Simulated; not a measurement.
# GdCo₃B₂: single-point calculation

System: GdCo₃B₂ (P6/mmm, 6 atoms in the cell).
Method: DFT PBE, scalar-relativistic, plane waves, PAW, spin-polarised.

The structure derives from an entry of the Crystallography Open Database. Figures and captions count atoms from 1; the log counts them from 0 in places.

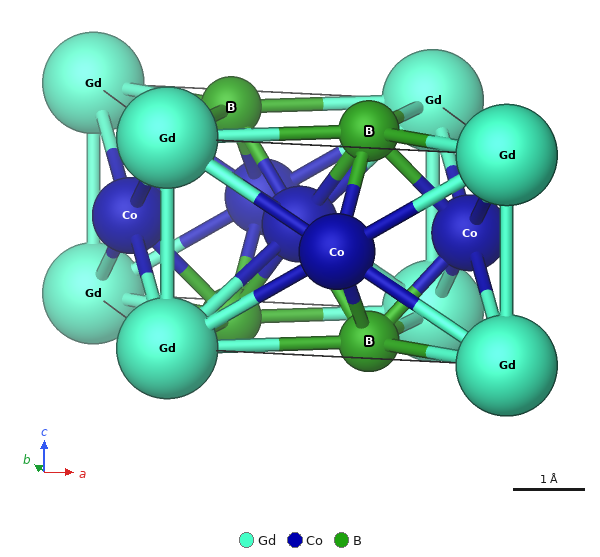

**Figure 1.** The structure (ball-and-stick view of the cell of the calculation, seen slightly off an axis). An atom can appear more than once, as a periodic image.

## Input file
```yaml
crystal:
  lattice:
    - [5.07580601, 0.0, 0.0]
    - [-2.53790301, 4.39577695, 0.0]
    - [0.0, 0.0, 3.02902978]
  atoms:
    - { symbol: Gd, position: [0.0, 0.0, 0.0], spin: 7.0 }
    - { symbol: Co, position: [0.5, 0.0, 0.5], spin: 1.5 }
    - { symbol: Co, position: [0.5, 0.5, 0.5], spin: 1.5 }
    - { symbol: Co, position: [0.0, 0.5, 0.5], spin: 1.5 }
    - { symbol: B, position: [0.3333333333, 0.6666666667, 0.0] }
    - { symbol: B, position: [0.6666666667, 0.3333333333, 0.0] }
basis:
  ecutwfc: 420
kpoints:
  mp_grid: { grid: [6, 6, 6] }
hamiltonian:
  xc: pbe
scf:
  occupations: { method: gaussian, width: 0.1 }
  lower_state_search: "off"
output:
  forces: true
  stress: true
  eigenvalues: true
  populations: true
  hubbard: { sites: [{ species: Gd, l: f }] }
magnetization:
  spin_polarized: true
```

Run on 8 threads of Intel Xeon (Granite Rapids), 32 GiB of memory available, shared host.

Command:
```bash
dft run input.yaml --threads 8 --pin off --max-ram 14336MiB --backend cpu --events-out ev --progress --plain --runs-dir out
```

## Log
```
Gd: projections on atomic orbitals take those of the free atom [Kr 4d10] 4f7 5s2 5p6 5d1 6s2, of charge +0.00 (hamiltonian.pseudopotentials.projection_atoms); the dataset's partial waves leave at most 2.5e-4 of an orbital's norm unspanned inside its sphere
Engine: dft, x86_64-unknown-linux-gnu
Pseudopotentials: kind: paw
Pseudopotential: Gd, paw, valence charge 18, recommended cutoff 420 eV (normal), Gd.paw
Pseudopotential: Co, paw, valence charge 17, recommended cutoff 420 eV (normal), Co.paw
Pseudopotential: B, paw, valence charge 3, recommended cutoff 420 eV (normal), B.paw
Functional definition: PBE
  parameter kappa = 0.804
  parameter beta = 0.06672455060314922
  exchange = pbe_x(kappa = kappa, mu = beta*pi^2/3)
  correlation = pbe_c(beta = beta)
Crystal: 6 atoms, lattice volume = 67.584 Å³
Basis set: ecut = 420 eV, 1301 PW (Γ), exchange–correlation on 72×72×48 points (8 copies of the dense FFT grid, shifted against one another)
Bands: 52, of which v1, the nominal top of the filled ones, is band 38 counted from 1 (37 counted from 0)
Symmetry: 24 space group operations
Space group: P6/mmm (ITA 191), of the structure as read, at distance tolerance 4.1e-5 Å
Magnetic group: BNS 191.233 (UNI 1463), of the structure as read, at distance tolerance 4.1e-5 Å
k-points: 28 of 216
Non-local potential: Gd, projectors of the file, l = 0: 3, l = 1: 2, l = 2: 2, l = 3: 3
Non-local potential: Co, projectors of the file, l = 0: 3, l = 1: 2, l = 2: 3, l = 3: 1
Non-local potential: B, projectors of the file, l = 0: 2, l = 1: 2, l = 2: 1
PAW form: soft (Blöchl's): semilocal exchange-correlation on the pseudo side does not see the compensation charge
PAW one-centre angular grid: Gd, 590 points (default); XC on 64 Gauss nodes
PAW one-centre angular grid: Co, 590 points (default); XC on 64 Gauss nodes
PAW one-centre angular grid: B, 110 points (default); XC on 64 Gauss nodes
Initial density: superposition of atomic densities (chi_scale 0.1, normalization cell, long waves kept (reshape's long-wave potential 0.00 eV rms))
Starting moments: Σ|m| = 11.5 μB on 4 of 6 sites
Initial wavefunctions: pseudopotential atomic-orbital guess
Functional: x = pbe(κ = 0.804, μ = 0.2195149727645171), c = pbe(β = 0.06672455060314922)
SCF iter   1: F=—  HF=-25024.617585 eV  |F-HF|=—  |Δ(HF+E_count)|=         —  Δρ=2.48e-1 (↑2.48e-1 ↓1.55e-1)  dr2=7.10e1  dr2_m=8.39e0  M=8.720 μB ∫|m|=9.102 μB  β_m=0.30  ethr=3.10e-3  ⟨swp⟩=5.7  Hψ=10650  notcnv=0  defer=18
preconditioner: auto → Kerker (q_TF=auto, 2.776 Å⁻¹)  [metal: Δε(μ)=0.017 eV  Ē_g=8.283 eV  σ=0.100 eV  W_gap=0.09  n_scr=26 (ndim 8)  ℏωp=31.6 eV  f_vac=0.000  D(μ)=9.02/eV (n_scr^D=136)]
spin=Collinear: Kerker preconditioning applied to the charge; magnetization (m = ρ↑ − ρ↓) channel mixes plain (no charge-response kernel on spin).
SCF iter   2: F=—  HF=-25036.725135 eV  |F-HF|=—  |Δ(HF+E_count)|=    1.21e1  Δρ=5.40e-1 (↑5.40e-1 ↓3.73e-1)  dr2=5.05e2  dr2_m=2.60e1  M=2.424 μB ∫|m|=2.544 μB  β_m=0.30  ethr=3.10e-3  ⟨swp⟩=4.0  Hψ=7290  notcnv=0  defer=207
SCF iter   3: F=—  HF=-25025.763602 eV  |F-HF|=—  |Δ(HF+E_count)|=    1.10e1  Δρ=4.03e-1 (↑2.22e-1 ↓4.03e-1)  dr2=3.00e2  dr2_m=6.28e0  M=6.226 μB ∫|m|=6.447 μB  β_m=0.30  ethr=3.10e-3  ⟨swp⟩=4.0  Hψ=7382  notcnv=0  defer=250
SCF iter   4: F=—  HF=-25022.371866 eV  |F-HF|=—  |Δ(HF+E_count)|=    3.39e0  Δρ=2.73e-1 (↑1.98e-1 ↓2.73e-1)  dr2=5.64e0  dr2_m=3.38e1  M=7.875 μB ∫|m|=8.315 μB  β_m=0.30  ethr=3.10e-3  ⟨swp⟩=3.7  Hψ=5811  notcnv=0  defer=315
SCF iter   5: F=—  HF=-25023.472687 eV  |F-HF|=—  |Δ(HF+E_count)|=    1.10e0  Δρ=1.89e-1 (↑1.62e-1 ↓1.89e-1)  dr2=7.11e-1  dr2_m=1.90e1  M=7.982 μB ∫|m|=8.399 μB  β_m=0.30  ethr=3.10e-3  ⟨swp⟩=2.1  Hψ=4215  notcnv=0  defer=294
SCF iter   6: F=—  HF=-25024.419871 eV  |F-HF|=—  |Δ(HF+E_count)|=   9.47e-1  Δρ=1.51e-1 (↑1.11e-1 ↓1.51e-1)  dr2=1.95e0  dr2_m=1.05e1  M=7.755 μB ∫|m|=8.147 μB  β_m=0.30  ethr=9.48e-4  ⟨swp⟩=2.6  Hψ=4963  notcnv=0  defer=293
SCF iter   7: F=—  HF=-25024.840583 eV  |F-HF|=—  |Δ(HF+E_count)|=   4.21e-1  Δρ=1.12e-1 (↑7.88e-2 ↓1.12e-1)  dr2=1.02e0  dr2_m=5.60e0  M=7.639 μB ∫|m|=8.024 μB  β_m=0.30  ethr=9.48e-4  ⟨swp⟩=2.3  Hψ=3587  notcnv=0  defer=284
SCF iter   8: F=—  HF=-25025.091043 eV  |F-HF|=—  |Δ(HF+E_count)|=   2.50e-1  Δρ=8.16e-2 (↑5.69e-2 ↓8.16e-2)  dr2=5.53e-1  dr2_m=2.95e0  M=7.557 μB ∫|m|=7.931 μB  β_m=0.30  ethr=9.48e-4  ⟨swp⟩=2.5  Hψ=3571  notcnv=0  defer=284
Mixer restart at iter 8: flushing history
spin-set hold released at iteration 8 (site moments contracting): the magnetisation degrees of freedom join the quasi-Newton model from the next iteration; the mixer history was flushed
SCF iter   9: F=—  HF=-25025.121480 eV  |F-HF|=—  |Δ(HF+E_count)|=   3.04e-2  Δρ=5.16e-2 (↑5.12e-2 ↓5.16e-2)  dr2=1.20e-1  dr2_m=1.60e0  M=7.480 μB ∫|m|=7.840 μB  β_m=0.65  ethr=7.38e-4  ⟨swp⟩=2.6  Hψ=4220  notcnv=0  defer=283
SCF iter  10: F=—  HF=-25026.234503 eV  |F-HF|=—  |Δ(HF+E_count)|=    1.11e0  Δρ=7.91e-2 (↑4.46e-2 ↓7.91e-2)  dr2=7.80e0  dr2_m=2.01e-1  M=7.119 μB ∫|m|=7.378 μB  β_m=0.47  ethr=1.60e-4  ⟨swp⟩=3.4  Hψ=7263  notcnv=0  defer=273  recentre
SCF iter  11: F=—  HF=-25025.330351 eV  |F-HF|=—  |Δ(HF+E_count)|=   9.04e-1  Δρ=2.01e-2 (↑2.01e-2 ↓4.40e-3)  dr2=1.95e-1  dr2_m=6.02e-2  M=7.194 μB ∫|m|=7.458 μB  β_m=0.43  ethr=1.60e-4  ⟨swp⟩=3.3  Hψ=7113  notcnv=0  defer=282
SCF iter  12: F=—  HF=-25025.301001 eV  |F-HF|=—  |Δ(HF+E_count)|=   2.93e-2  Δρ=1.14e-2 (↑7.06e-3 ↓1.14e-2)  dr2=2.30e-2  dr2_m=5.08e-2  M=7.148 μB ∫|m|=7.378 μB  β_m=0.71  ethr=1.60e-4  ⟨swp⟩=2.3  Hψ=4612  notcnv=0  defer=291
SCF iter  13: F=—  HF=-25025.326973 eV  |F-HF|=—  |Δ(HF+E_count)|=   2.60e-2  Δρ=8.23e-3 (↑1.74e-3 ↓8.23e-3)  dr2=3.96e-2  dr2_m=1.33e-2  M=6.929 μB ∫|m|=7.185 μB  β_m=0.75  ethr=3.06e-5  ⟨swp⟩=2.7  Hψ=5129  notcnv=0  defer=291
SCF iter  14: F=—  HF=-25025.320885 eV  |F-HF|=—  |Δ(HF+E_count)|=   6.09e-3  Δρ=3.79e-3 (↑3.79e-3 ↓2.70e-3)  dr2=2.64e-2  dr2_m=4.09e-4  M=6.916 μB ∫|m|=7.212 μB  β_m=0.85  ethr=3.06e-5  ⟨swp⟩=2.3  Hψ=5051  notcnv=0  defer=298
SCF iter  15: F=—  HF=-25025.318617 eV  |F-HF|=—  |Δ(HF+E_count)|=   2.27e-3  Δρ=6.58e-4 (↑5.61e-4 ↓6.58e-4)  dr2=1.63e-4  dr2_m=1.12e-4  M=6.887 μB ∫|m|=7.292 μB  β_m=0.82  ethr=3.06e-5  ⟨swp⟩=1.5  Hψ=2874  notcnv=0  defer=298
SCF iter  16: F=—  HF=-25025.318696 eV  |F-HF|=—  |Δ(HF+E_count)|=   7.86e-5  Δρ=4.39e-4 (↑4.36e-4 ↓4.39e-4)  dr2=3.17e-4  dr2_m=1.95e-5  M=6.902 μB ∫|m|=7.273 μB  β_m=0.91  ethr=2.17e-7  ⟨swp⟩=2.0  Hψ=4605  notcnv=0  defer=298
SCF iter  17: F=—  HF=-25025.318688 eV  |F-HF|=—  |Δ(HF+E_count)|=   7.56e-6  Δρ=1.62e-4 (↑1.51e-4 ↓1.62e-4)  dr2=4.88e-6  dr2_m=1.33e-5  M=6.907 μB ∫|m|=7.265 μB  β_m=0.95  ethr=2.17e-7  ⟨swp⟩=2.0  Hψ=3676  notcnv=0  defer=298
SCF iter  18: F=—  HF=-25025.318691 eV  |F-HF|=—  |Δ(HF+E_count)|=   2.60e-6  Δρ=1.75e-4 (↑1.75e-4 ↓1.19e-4)  dr2=4.45e-5  dr2_m=6.75e-7  M=6.902 μB ∫|m|=7.273 μB  β_m=0.95  ethr=6.51e-9  ⟨swp⟩=2.1  Hψ=4634  notcnv=0  defer=298
SCF iter  19: F=—  HF=-25025.318688 eV  |F-HF|=—  |Δ(HF+E_count)|=   3.23e-6  Δρ=3.64e-5 (↑2.09e-5 ↓3.64e-5)  dr2=1.45e-6  dr2_m=6.04e-8  M=6.902 μB ∫|m|=7.275 μB  β_m=0.93  ethr=6.51e-9  ⟨swp⟩=2.0  Hψ=3700  notcnv=0  defer=298
SCF iter  20: F=—  HF=-25025.318688 eV  |F-HF|=—  |Δ(HF+E_count)|=   5.87e-8  Δρ=1.23e-5 (↑1.23e-5 ↓1.20e-5)  dr2=2.56e-7  dr2_m=2.22e-9  M=6.902 μB ∫|m|=7.274 μB  β_m=0.85  ethr=1.93e-9  ⟨swp⟩=2.0  Hψ=3801  notcnv=0  defer=298
SCF iter  21: F=-25025.318687 eV  HF=-25025.318687 eV  |F-HF|=5.69e-9  |Δ(HF+E_count)|=   2.88e-8  Δρ=2.48e-6 (↑2.34e-6 ↓2.48e-6)  dr2=8.99e-9  dr2_m=2.77e-10  M=6.902 μB ∫|m|=7.274 μB  ethr=1.33e-10  ⟨swp⟩=10.2  Hψ=11932  notcnv=0
SCF 1 converged in 21 iterations: F = -25025.318687 eV  dr2 = 8.99e-9
  greatest PAW one-centre occupation: 1.000 electrons in one spin orbital (limit 2), on the Co atom at site 3 (counted from 0), in its partial waves of l = 0
```

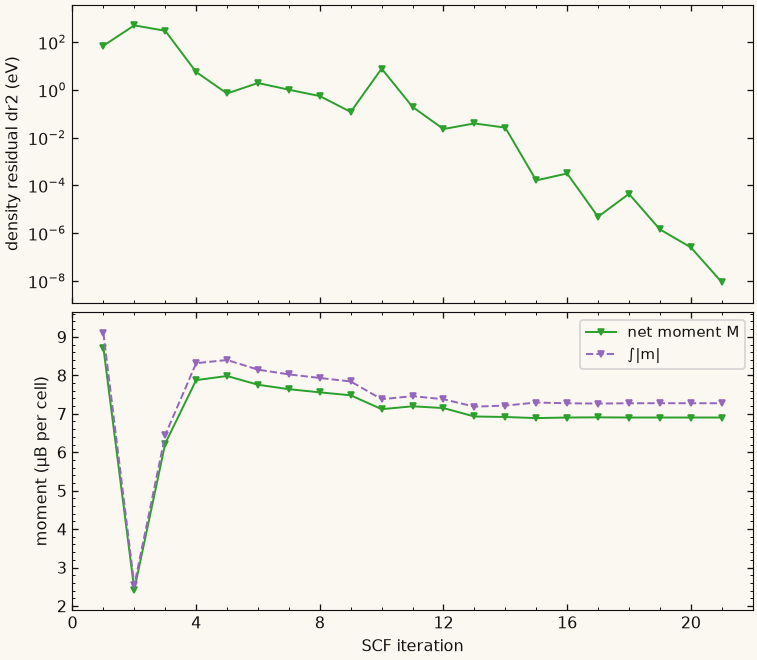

**Figure 2.** Convergence of the self-consistent field: density residual dr2 and magnetic moment against the SCF iteration. The residual falls unevenly and jumps up by a factor of two or more 4 times on the way down. The net moment goes from 8.7 to 6.9 μB per cell, with excursions between 2.4 and 8.7 on the way.

```
SCF converged after 21 iterations
Magnetization: 6.9020 μB (40.9510 up, 34.0490 down)
Absolute magnetization: 7.2743 μB (∫|ρ↑−ρ↓|, with the PAW one-centre terms)
Spin contamination: 0.1563 ħ² per cell (⟨S²⟩ above its minimum at these occupations)
Per-site moments (μB) at R_I (Å): [(6.941786626265911, 1.208838661159488), (-0.050047365070306694, 0.8692637898230962), (-0.05004736507030695, 0.8692637898230962), (-0.05004736507030617, 0.8692637898230962), (-0.009050152260264482, 0.8692637898230962), (-0.009050152260265289, 0.8692637898230962)]
Free energy (F): -25025.318687 eV
Harris-Foulkes:  -25025.318687 eV  (|F-HF|=5.69e-9)
Internal energy: -25025.304792 eV  (E = F + TS)
E sigma→0 (E₀):  -25025.311740 eV
Entropy (-TS):   -0.013895 eV (-2.316 meV/atom)
Fermi energy:    16.956441 eV
--- Per-component energies (eV) ---
  E_band       = -669.257999
  E_kinetic    = 1869.327225
  E_local      = -11351.577178  (includes V_loc(G=0)·N_el)
  E_nonlocal   = 1669.064022
  E_hartree    = 4833.981409
  E_xc         = -778.763856
  E_vxc        = -950.614268  (∫ρ·V_xc dr)
  E_paw        = -11150.096077  (= ΣΔE_a)
  E_vpaw       = -1573.408756  (= ΣTr[D̂ρ^β])
  E_aug_tail   = 0.000179  (compensation charges beyond the density's cutoff)
  E_ewald      = -10117.240516
  E_smearing   = -0.013895  (= −TS)
  E_closure    = -0.000000  (closes the sum)
  Σ components = -25025.318687   (vs F -25025.318687, Δ=0.00e0)
--- Forces (eV/Å), atoms counted from 1 ---
  atom   1  Gd    -0.00000000     0.00000000     0.00000000
  atom   2  Co    -0.00000000     0.00000000    -0.00000000
  atom   3  Co     0.00000000    -0.00000000    -0.00000000
  atom   4  Co     0.00000000     0.00000000     0.00000000
  atom   5  B     -0.00000000    -0.00000000     0.00000000
  atom   6  B      0.00000000     0.00000000    -0.00000000
  max |Σ_I F_I| component: 9.25e-18 eV/Å
--- Stress (GPa, compression-positive) ---
       -5.013264      -0.000000      -0.000000
       -0.000000      -5.013264      -0.000000
       -0.000000      -0.000000      -5.101760
  P = ⅓ Tr σ = -5.0428 GPa (-50.428 kbar)
--- Band table (eV; the first three rows and the last of 56) ---
  k-point 0 ↑: bands = ["-77.6580", "-77.6360", "-77.6360", "-41.2410", "-41.0763", "-41.0763", "-40.9864", "-40.9637", "-40.9637", "-40.7135", "-40.7135", "-40.6502", "-27.1509", "-4.6371", "-4.6371", "-3.9706", "6.4047", "10.9736", "11.4984", "11.4984", "13.0834", "13.2703", "13.2703", "13.3463", "13.4702", "13.4856", "13.4856", "13.5076", "13.6177", "13.7133", "14.7085", "14.7085", "15.4248", "15.4248", "16.3101", "16.3101", "16.4688", "16.4688", "16.6983", "16.6983", "16.7280", "17.5310", "17.9860", "18.5265", "18.5455", "18.5455", "23.3184", "23.3184", "24.2441", "24.2441", "24.5324", "24.5324"]
  k-point 1 ↑: bands = ["-77.6578", "-77.6357", "-77.6357", "-41.2405", "-41.0758", "-41.0758", "-40.9920", "-40.9689", "-40.9689", "-40.7130", "-40.7130", "-40.6498", "-27.1091", "-4.5831", "-4.5831", "-4.4344", "6.8413", "10.7307", "11.9291", "11.9291", "13.2602", "13.2985", "13.2985", "13.4014", "13.4074", "13.4589", "13.4589", "13.5004", "13.6800", "13.9244", "14.7907", "14.7907", "14.8124", "14.8124", "16.2593", "16.2593", "16.3780", "16.3780", "16.6440", "17.1695", "17.1695", "17.5339", "17.5873", "18.3383", "18.3383", "19.3392", "21.7297", "21.7297", "23.4232", "24.1716", "24.1716", "24.6611"]
  k-point 2 ↑: bands = ["-77.6572", "-77.6351", "-77.6351", "-41.2394", "-41.0748", "-41.0748", "-41.0030", "-40.9793", "-40.9793", "-40.7121", "-40.7121", "-40.6491", "-27.0241", "-5.2698", "-4.4727", "-4.4727", "8.0551", "10.3691", "11.9280", "12.9848", "12.9848", "13.2757", "13.3672", "13.3672", "13.4851", "13.5348", "13.5348", "13.5616", "14.0910", "14.0910", "14.2055", "14.6842", "14.9629", "14.9629", "16.0602", "16.0602", "16.4845", "16.5204", "16.5204", "16.6349", "16.6349", "16.7642", "17.5398", "17.6079", "17.6079", "21.6310", "21.9661", "21.9661", "22.3839", "24.0066", "24.0066", "24.7101"]
  k-point 27 ↓: bands = ["-77.7047", "-77.7047", "-77.6937", "-41.2126", "-41.2126", "-41.1256", "-41.0466", "-41.0466", "-41.0347", "-40.7840", "-40.7479", "-40.7479", "-23.9108", "-3.5581", "-2.2209", "-2.2209", "10.1544", "10.1544", "11.6707", "11.6707", "12.8766", "14.2303", "14.2303", "14.3403", "14.3403", "14.6802", "14.9610", "16.0670", "16.0670", "16.1637", "16.1637", "16.2615", "16.5945", "16.5945", "16.6781", "16.9982", "18.1265", "18.5227", "18.5227", "18.6732", "18.7774", "18.7774", "18.8934", "19.3404", "20.6154", "20.6154", "21.2112", "21.2112", "22.9162", "23.9901", "23.9901", "24.7330"]
--- Löwdin populations: 6 sites ---
  site symbol       q [e]    m [muB]
     0     Gd     17.9119     7.0873
     1     Co     16.4037    -0.0514
     2     Co     16.4037    -0.0514
     3     Co     16.4037    -0.0514
     4      B      3.7628    -0.0155
     5      B      3.7628    -0.0155
  spilling = 0.004688 (of n_electrons = 75.000000)
--- Occupation matrices: 1 shell (Löwdin-built; ε = 2.00e-2, provisional) ---
  Gd0 f_4F: site group D6h (6/mmm)
  Gd0 f_4F up     Tr n = 6.9870  λ = 0.997 0.998 0.998 0.998 0.998 0.999 0.999  [7× z3 0.14 E1u(0.29)]
  Gd0 f_4F dn     Tr n = 0.1521  λ = 0.014 0.016 0.019 0.019 0.027 0.027 0.030  [7× z3 0.14 E1u(0.29)]
  Tr n, λ and their labels are of the run-group-symmetrised matrices; stabiliser: 24 of 48 elements of G0×{1,Θ} (closed), max defect 5.8e-15 at τ = 4.2e-3
```

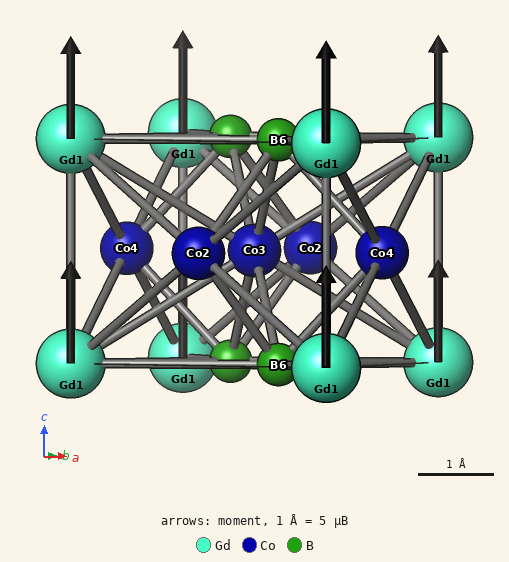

**Figure 3.** Magnetic moments of the sites as black arrows (ball-and-stick view of the cell of the calculation, seen at an oblique angle; atoms are numbered from 1 in the order of the input); small moments hardly show. The run is collinear, so the axis drawn is arbitrary. Site moments: Gd1 (6.94 μB); all 3 Co atoms (−0.05 μB). They are counted near the atoms and needn't add up to the moment of the cell.

## Results in brief

| quantity | value |
| --- | --- |
| outcome | converged |
| space group (tolerance 0.01 Å) | P6/mmm (191) |
| electrons treated | 75 |
| free energy | −25025.3187 eV |
| Fermi energy | 16.956 eV |
| gap on the k-point mesh | none (metallic) |
| net moment of the cell | 6.90 μB |
| integrated absolute moment | 7.27 μB |
| pressure | −5.04 GPa |
| largest force (length of the vector) | under 0.001 eV/Å |
| wall time | 2.3 s (CPU time 14 s) |
| peak memory | 0.68 GiB |

## Remarks

The electronic state found may not be the lowest one. The cell is under a tension of 5.0 GPa at this level, so it is not at its equilibrium volume.
